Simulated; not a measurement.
**Single-point calculation of SnH₄**

SnH₄, computed with RKS B3LYP-D4/def2-TZVPP.

The geometry comes from this level: PBE0-D4/def2-TZVP.

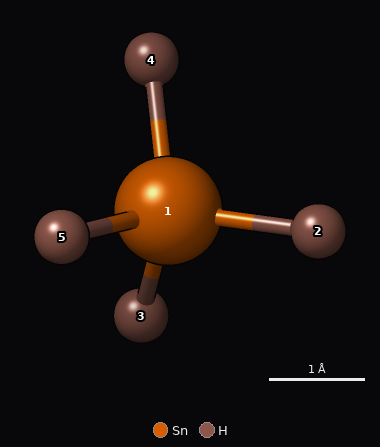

Fig. 1: The input geometry (ball-and-stick view, seen at a tilt; atoms are numbered from 1 in the order of the input). Sticks mark near contacts.

**The input**
```yaml
crystal:
  periodic: [false, false, false]
  atoms:
    - {symbol: Sn, position_ang: [-1.379267, -0.148680, -0.575270]}
    - {symbol: H, position_ang: [-0.274489, -1.442511, -0.666065]}
    - {symbol: H, position_ang: [-0.687060, 1.239082, -1.280770]}
    - {symbol: H, position_ang: [-1.748393, 0.168775, 1.057435]}
    - {symbol: H, position_ang: [-2.805971, -0.559725, -1.410992]}
basis:
  gaussian: {orbitals: def2-TZVPP}
hamiltonian: {xc: {name: B3LYP}, dispersion: d4}
```

Hardware: 4 threads of AMD EPYC, 31 GiB of memory available, shared host.

Launched with:
```bash
dft run in.yaml --threads 4 --pin off --events-out ev --progress --plain --max-ram 9574MiB
```

**What the program printed**
```
Functional definition: B3LYP
  name "B3LYP"
  cite "Stephens, Devlin, Chabalowski & Frisch, J. Phys. Chem. 98, 11623 (1994) doi:10.1021/j100096a001"
  cite "Becke, Phys. Rev. A 38, 3098 (1988) doi:10.1103/PhysRevA.38.3098"
  cite "Lee, Yang & Parr, Phys. Rev. B 37, 785 (1988) doi:10.1103/PhysRevB.37.785"
  cite "Vosko, Wilk & Nusair, Can. J. Phys. 58, 1200 (1980) doi:10.1139/p80-159"
  parameter a0 = 0.2
  parameter ax = 0.72
  parameter ac = 0.81
  exchange = (1 - a0 - ax)*slater_x + ax*b88_x + a0*exact_x
  correlation = (1 - ac)*vwn_rpa_c + ac*lyp_c
668 factors; their error is unknown
mean field evaluation 1: about -5897.5456 eV, gradient 1.2e1 eV
mean field evaluation 2: about -5897.8900 eV, gradient 6.4e0 eV
mean field evaluation 4: about -5897.9574 eV, gradient 3.2e-2 eV
mean field evaluation 8: about -5898.0147 eV, gradient 7.6e-3 eV
mean field -5898.01471069 eV, -216.7480427998 hartree, gradient 8.0e-5 eV, S^2 0.000000; 0 other end points of the search recorded, 0 dependent functions left out
reference -5898.01496562 eV, -216.7480521683 hartree; 13, 13 occupied and 93, 93 virtual orbitals, 668 factors
Total energy: -5898.09894796 eV, -216.7511384624 hartree
```

**Summary**

| quantity | value |
| --- | --- |
| outcome | converged |
| total energy | −5898.0989 eV |
| mean-field energy | −5898.0150 eV |
| dispersion energy | −0.0840 eV |
| SCF solution under orbital rotations | stable |
| peak memory | 0.43 GiB |

Run time: the B3LYP-D4/def2-TZVPP run behind this (5 atoms in its input) took 0.4 s (wall time) on 4 threads of AMD EPYC 7R43. The machine was shared with other jobs. The program was a development build.
